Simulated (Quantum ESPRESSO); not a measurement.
# How biaxial strain moves the moments of FeS2 (Marcasite)

Aim: follow moments and order energies of FeS2 (Marcasite) with biaxial strain.

Method: PBE with U = 4.5 eV on Fe d (ortho-atomic projectors); plane waves with GBRV 1.5 PBE potentials, no spin-orbit coupling, in Quantum ESPRESSO 7.5.

### 1. Set-up

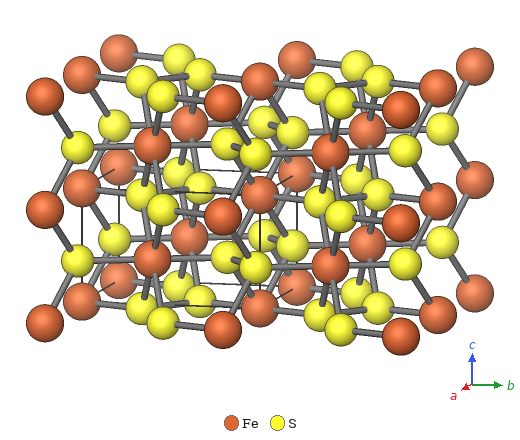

The cell as given, slightly off an axis (iron orange, sulfur yellow). 2×2×2 cells are drawn. Some periodic images of atoms are drawn too.

The cell comes from the Crystallography Open Database.

### 2. Biaxial 0.96, ferro ++

Lengths in the Cartesian xy plane scale by the factor; z is kept. Atoms keep their fractional places. Seeded atoms are those given a starting moment.

The input, pw.in:

```
&CONTROL
  calculation = 'scf'
  prefix = 'pwscf'
  outdir = './tmp'
  pseudo_dir = './pseudo'
  disk_io = 'nowf'
  tprnfor = .true.
  tstress = .true.
/
&SYSTEM
  ibrav = 0
  nat = 6
  ntyp = 2
  ecutwfc = 40
  ecutrho = 280
  nbnd = 42
  occupations = 'smearing'
  smearing = 'fd'
  degauss = 0.00367493
  nspin = 2
  starting_magnetization(1) = 0.25
  starting_magnetization(2) = 0
/
&ELECTRONS
  conv_thr = 1.2d-08
  electron_maxstep = 150
  mixing_beta = 0.3
/
ATOMIC_SPECIES
Fe     55.8450 fe_pbe_v1.5.uspp.F.UPF
S      32.0600 s_pbe_v1.4.uspp.F.UPF
CELL_PARAMETERS angstrom
   4.2668160000    0.0000000000    0.0000000000
   0.0000000000    5.2076160000    0.0000000000
   0.0000000000    0.0000000000    3.3864000000
ATOMIC_POSITIONS crystal
Fe      0.0000000000    0.0000000000    0.0000000000
Fe      0.5000000000    0.5000000000    0.5000000000
S       0.2004000000    0.3787000000    0.0000000000
S       0.7996000000    0.6213000000    0.0000000000
S       0.7004000000    0.1213000000    0.5000000000
S       0.2996000000    0.8787000000    0.5000000000
K_POINTS automatic
6 6 6 0 0 0
HUBBARD {ortho-atomic}
U Fe-3d 4.5000
```

Launch:

```bash
$ OMP_NUM_THREADS=1 mpirun -n 2 pw.x -nk 2 -in pw.in > pw.out
```

Log:

```text
Program PWSCF v.7.5 starts

     Message from routine setup:
     using ibrav=0 with symmetry is DISCOURAGED, use correct ibrav instead

     K-points division:     npool     =       2
     Subspace diagonalization in iterative solution of the eigenvalue problem:

     bravais-lattice index     =            0
     lattice parameter (alat)  =       8.0631  a.u.
     unit-cell volume          =     507.7825 (a.u.)^3
     number of atoms/cell      =            6
     number of atomic types    =            2
     number of electrons       =        56.00
     number of Kohn-Sham states=           42
     kinetic-energy cutoff     =      40.0000  Ry
     charge density cutoff     =     280.0000  Ry
     scf convergence threshold =      1.2E-08
     mixing beta               =       0.3000
     number of iterations used =            8  plain     mixing
     Exchange-correlation=  SLA  PW   PBX  PBC
                           (   1   4   3   4   0   0   0)
     Hubbard projectors: ortho-atomic
     Hubbard parameters of DFT+U (Dudarev formulation) in eV:
     U(Fe-3d) =  4.5000

     Internal variables: lda_plus_u =T, lda_plus_u_kind = 0

     Internal variables: orbital_resolved =F, hub_pot_fix =F, apply_U = F

     celldm(1)=   8.063114  celldm(2)=   0.000000  celldm(3)=   0.000000
     celldm(4)=   0.000000  celldm(5)=   0.000000  celldm(6)=   0.000000

     crystal axes: (cart. coord. in units of alat)
               a(1) = (   1.000000   0.000000   0.000000 )
               a(2) = (   0.000000   1.220492   0.000000 )
               a(3) = (   0.000000   0.000000   0.793660 )

     reciprocal axes: (cart. coord. in units 2 pi/alat)
               b(1) = (  1.000000  0.000000  0.000000 )
               b(2) = (  0.000000  0.819342  0.000000 )
               b(3) = (  0.000000  0.000000  1.259986 )

     PseudoPot. # 1 for Fe read from file:
     fe_pbe_v1.5.uspp.F.UPF
     Pseudo is Ultrasoft + core correction, Zval = 16.0

     PseudoPot. # 2 for S  read from file:
     s_pbe_v1.4.uspp.F.UPF
     Pseudo is Ultrasoft + core correction, Zval =  6.0

     atomic species   valence    mass     pseudopotential
     Fe               16.00    55.84500     Fe( 1.00)
     S                 6.00    32.06000     S ( 1.00)

     Starting magnetic structure
     atomic species   magnetization
     Fe              0.250
     S               0.000

      8 Sym. Ops., with inversion, found ( 4 have fractional translation)

   Cartesian axes

     site n.     atom                  positions (alat units)
         1        Fe     tau(   1) = (   0.0000000   0.0000000   0.0000000  )
         2        Fe     tau(   2) = (   0.5000000   0.6102461   0.3968299  )
         3        S      tau(   3) = (   0.2004000   0.4622004   0.0000000  )
         4        S      tau(   4) = (   0.7996000   0.7582919   0.0000000  )
         5        S      tau(   5) = (   0.7004000   0.1480457   0.3968299  )
         6        S      tau(   6) = (   0.2996000   1.0724466   0.3968299  )

     number of k points=    64  Fermi-Dirac smearing, width (Ry)=  0.0037
                       cart. coord. in units 2pi/alat
        k(    1) = (   0.0000000   0.0000000   0.0000000), wk =   0.0046296
        k(    2) = (   0.0000000   0.0000000   0.2099976), wk =   0.0092593
        k(    3) = (   0.0000000   0.0000000   0.4199953), wk =   0.0092593
        k(    4) = (   0.0000000   0.0000000  -0.6299929), wk =   0.0046296
        k(    5) = (   0.0000000   0.1365569   0.0000000), wk =   0.0092593
        [... 59 further k-points ...]

     Dense  grid:    40129 G-vectors     FFT dimensions: (  48,  54,  36)

     Smooth grid:    17327 G-vectors     FFT dimensions: (  36,  40,  30)

     Check: negative core charge=   -0.000026
     Generating pointlists ...
     new r_m :   0.2078 (alat units)  1.6756 (a.u.) for type    1
     new r_m :   0.2056 (alat units)  1.6574 (a.u.) for type    2

     Initial potential from superposition of free atoms

     starting charge      53.9998, renormalised to      56.0000

     STARTING HUBBARD OCCUPATIONS:

     =================== HUBBARD OCCUPATIONS ===================
     ------------------------ ATOM    1 ------------------------
     Tr[ns(  1)] (up, down, total) =   5.00000  0.00000  5.00000
     Atomic magnetic moment for atom   1 =   5.00000
     [... lines left out ...]
     ------------------------ ATOM    2 ------------------------
     Tr[ns(  2)] (up, down, total) =   5.00000  0.00000  5.00000
     Atomic magnetic moment for atom   2 =   5.00000
     [... lines left out ...]
     Number of occupied Hubbard levels =   10.0000

     Atomic wfc used for Hubbard projectors are orthogonalized

     Starting wfcs are   42 randomized atomic wfcs

     Self-consistent Calculation

     iteration #  1     ecut=    40.00 Ry     beta= 0.30
     Davidson diagonalization with overlap
     ethr =  1.00E-02,  avg # of iterations =  6.3

     =================== HUBBARD OCCUPATIONS ===================
     ------------------------ ATOM    1 ------------------------
     Tr[ns(  1)] (up, down, total) =   4.75354  0.88723  5.64077
     Atomic magnetic moment for atom   1 =   3.86631
     [... lines left out ...]
     ------------------------ ATOM    2 ------------------------
     Tr[ns(  2)] (up, down, total) =   4.75354  0.88723  5.64077
     Atomic magnetic moment for atom   2 =   3.86631
     [... lines left out ...]
     Number of occupied Hubbard levels =   11.2815

     total energy              =    -596.14201920 Ry
     estimated scf accuracy    <       0.88437686 Ry

     total magnetization       =     7.51 Bohr mag/cell
     absolute magnetization    =     8.12 Bohr mag/cell

     iteration #  2     ecut=    40.00 Ry     beta= 0.30
     Davidson diagonalization with overlap
     ethr =  1.58E-03,  avg # of iterations =  2.1

     total energy              =    -596.37295760 Ry
     estimated scf accuracy    <       1.86375033 Ry

     total magnetization       =     4.14 Bohr mag/cell
     absolute magnetization    =     5.32 Bohr mag/cell

     [... further iterations left out ...]

     iteration # 34     ecut=    40.00 Ry     beta= 0.30
     Davidson diagonalization with overlap
     ethr =  8.07E-11,  avg # of iterations =  2.6

     total energy              =    -596.63581927 Ry
     estimated scf accuracy    <       0.00000002 Ry

     total magnetization       =     3.84 Bohr mag/cell
     absolute magnetization    =     4.41 Bohr mag/cell

     iteration # 35     ecut=    40.00 Ry     beta= 0.30
     Davidson diagonalization with overlap
     ethr =  3.07E-11,  avg # of iterations =  2.5

     Magnetic moment per site  (integrated on atomic sphere of radius R)
     atom   1 (R=0.208)  charge= 13.8334  magn=  1.9046
     atom   2 (R=0.208)  charge= 13.8334  magn=  1.9046
     atom   3 (R=0.206)  charge=  3.3849  magn= -0.0395
     atom   4 (R=0.206)  charge=  3.3849  magn= -0.0395
     atom   5 (R=0.206)  charge=  3.3849  magn= -0.0395
     atom   6 (R=0.206)  charge=  3.3849  magn= -0.0395

     End of self-consistent calculation

     =================== HUBBARD OCCUPATIONS ===================
     ------------------------ ATOM    1 ------------------------
     Tr[ns(  1)] (up, down, total) =   4.32713  2.28759  6.61472
     Atomic magnetic moment for atom   1 =   2.03955
     [... lines left out ...]
     ------------------------ ATOM    2 ------------------------
     Tr[ns(  2)] (up, down, total) =   4.32713  2.28759  6.61472
     Atomic magnetic moment for atom   2 =   2.03955
     [... lines left out ...]
     Number of occupied Hubbard levels =   13.2294

     Number of k-points >= 100: set verbosity='high' to print the bands.

     the Fermi energy is    15.0202 ev

!    total energy              =    -596.63581944 Ry
     estimated scf accuracy    <          4.9E-09 Ry
     smearing contrib. (-TS)   =      -0.00080589 Ry
     internal energy E=F+TS    =    -596.63501355 Ry

     The total energy is F=E-TS. E is the sum of the following terms:
     one-electron contribution =    -322.65206071 Ry
     hartree contribution      =     194.39531944 Ry
     xc contribution           =     -93.29992840 Ry
     ewald contribution        =    -375.48197972 Ry
     Hubbard energy            =       0.40363584 Ry

     total magnetization       =     3.84 Bohr mag/cell
     absolute magnetization    =     4.41 Bohr mag/cell

     convergence has been achieved in  35 iterations

     Forces acting on atoms (cartesian axes, Ry/au):

     atom    1 type  1   force =     0.00000000    0.00000000    0.00000000
     atom    2 type  1   force =     0.00000000    0.00000000    0.00000000
     atom    3 type  2   force =    -0.05245542    0.00528120   -0.00000000
     atom    4 type  2   force =     0.05245542   -0.00528120   -0.00000000
     atom    5 type  2   force =    -0.05245542   -0.00528120   -0.00000000
     atom    6 type  2   force =     0.05245542    0.00528120    0.00000000

     Total force =     0.105441     Total SCF correction =     0.000006

     Computing stress (Cartesian axis) and pressure

          total   stress  (Ry/bohr**3)                   (kbar)     P=      394.42
   0.00280880   0.00000000   0.00000000          413.19        0.00        0.00
   0.00000000   0.00269271   0.00000000            0.00      396.11        0.00
   0.00000000   0.00000000   0.00254222            0.00        0.00      373.97

=------------------------------------------------------------------------------=
   JOB DONE.
=------------------------------------------------------------------------------=
```

Wall time 3.3 min (2 MPI ranks of Intel Xeon 6975P-C (Granite Rapids), shared host); peak memory 0.51 GiB; 6.5 min of CPU time.

Spin moment in the atom's sphere by atom:

```
atom  spin moment in the atom's sphere (μB)
 Fe1                                   1.90
 Fe2                                   1.90
  S3                                  -0.04
  S4                                  -0.04
  S5                                  -0.04
  S6                                  -0.04
```

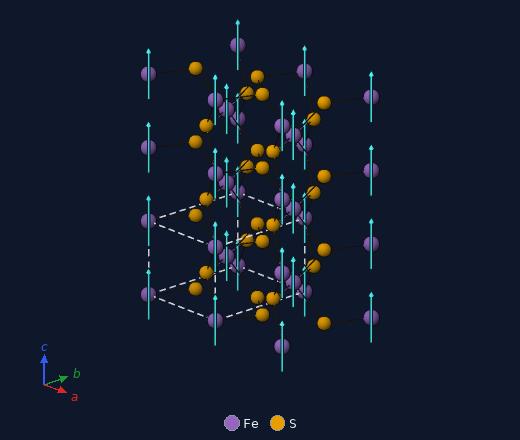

Spin moment in the atom's sphere as arrows, the longest 1.90 μB. Up and down stand for the sign. Arrows give size and sign along the axis of quantisation, drawn up and down the page. 2×1×3 cells are drawn. Some periodic images of atoms are drawn too.

This step gave:

```
smearing term TS       : 0.01096 eV
pressure               : 39.44 GPa
magnetization          : 3.839 μB
absolute magnetization : 4.407 μB
final state            : ferromagnetic
```

### 3. Biaxial 0.96, antiferro +-

Edit pw.in of step 2 so:

```diff
@@ -12,6 +12,6 @@
   nat = 6
-  ntyp = 2
+  ntyp = 3
   ecutwfc = 40
   ecutrho = 280
-  nbnd = 42
+  nbnd = 38
   occupations = 'smearing'
@@ -21,3 +21,4 @@
   starting_magnetization(1) = 0.25
-  starting_magnetization(2) = 0
+  starting_magnetization(2) = -0.25
+  starting_magnetization(3) = 0
 /
@@ -29,3 +30,4 @@
 ATOMIC_SPECIES
-Fe     55.8450 fe_pbe_v1.5.uspp.F.UPF
+Fe1    55.8450 fe_pbe_v1.5.uspp.F.UPF
+Fe2    55.8450 fe_pbe_v1.5.uspp.F.UPF
 S      32.0600 s_pbe_v1.4.uspp.F.UPF
@@ -36,4 +38,4 @@
 ATOMIC_POSITIONS crystal
-Fe      0.0000000000    0.0000000000    0.0000000000
-Fe      0.5000000000    0.5000000000    0.5000000000
+Fe1     0.0000000000    0.0000000000    0.0000000000
+Fe2     0.5000000000    0.5000000000    0.5000000000
 S       0.2004000000    0.3787000000    0.0000000000
@@ -45,2 +47,3 @@
 HUBBARD {ortho-atomic}
-U Fe-3d 4.5000
+U Fe1-3d 4.5000
+U Fe2-3d 4.5000
```

Log:

```text
     [... lines left out ...]
Program PWSCF v.7.5 starts
     [... lines left out ...]
     number of atoms/cell      =            6
     [... lines left out ...]
     number of electrons       =        56.00
     number of Kohn-Sham states=           38
     kinetic-energy cutoff     =      40.0000  Ry
     charge density cutoff     =     280.0000  Ry
     scf convergence threshold =      1.2E-08
     [... lines left out ...]
      4 Sym. Ops., with inversion, found
     [... lines left out ...]
     number of k points=    80  Fermi-Dirac smearing, width (Ry)=  0.0037
     [... lines left out ...]
     iteration # 84     ecut=    40.00 Ry     beta= 0.30
     [... lines left out ...]
[key lines of the parts left out:]
total energy              =    -596.62856563 Ry
total magnetization       =     0.01 Bohr mag/cell
```

Elapsed: 7.8 min, on 2 MPI ranks; peak memory 0.55 GiB.

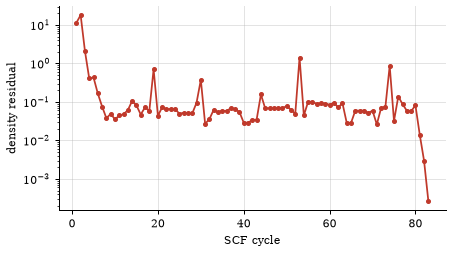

Residual by cycle in this run.

The run was cut off at its time limit.

After 83 cycles the residual stands at 2.7e-4.

[end of part 1 of 2]

[Logs and program files are shortened in this print: banners, set-up blocks, solver, clock and traceback lines can be left out without a mark of their own.]

[Logs are printed without paths, hosts, clocks, repeated set-up lines and the standing remarks that a program may print on its own settings, such as how far it seeks lower states.]

[Hosts, paths, dates, database ids (printed as entryN), source tags and the programs' standing remarks are cut or masked in the printed files.]

[Where a cell is said to come from a database of computed structures, the database is the Materials Project.]
